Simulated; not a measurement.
# Travelling and decaying states in NaYF₄

NaYF₄, tetragonal, space group P4/mmm (No. 123); a = 3.781 Å and c = 5.427 Å. The states were computed for this cell by PBE. Shown are waves along the normal of the (100) plane, without any component across it: on the right those that travel, on the left how fast the others decay. Energies count from the highest filled level.

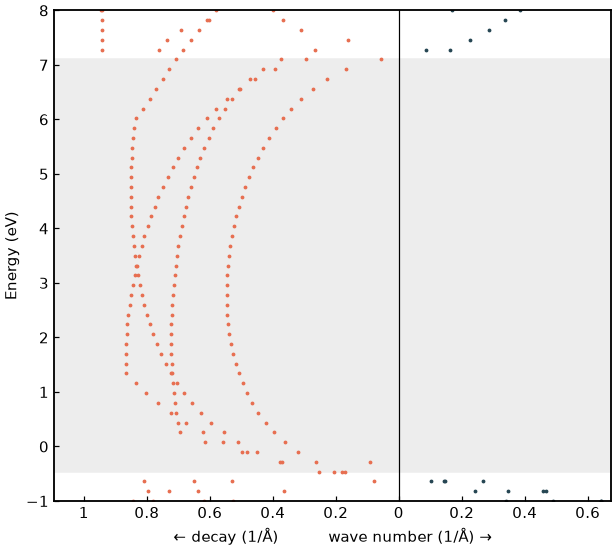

In the shaded range no wave travels along this direction; there every state dies off. The slowest one falls off by a factor e over 1.8 Å where it decays the fastest, 3.2 eV above the lower edge of that range. The chance to tunnel goes with the square of the amplitude: a layer 1.5 nm thick passes of the order of exp(−2 × 0.55 × 15) = 7 × 10⁻⁸ of the waves at that energy. PBE makes the gap too small as a rule, and with it the decay. The run says nothing on whether this crystal structure is the stable one.

Run time: 65 s on 2 threads of Intel Xeon Platinum 8488C (Sapphire Rapids), shared host (SCF and transmission, PBE, NaYF4, 6 atoms, k-mesh 6×4×6, cutoff 420 eV).
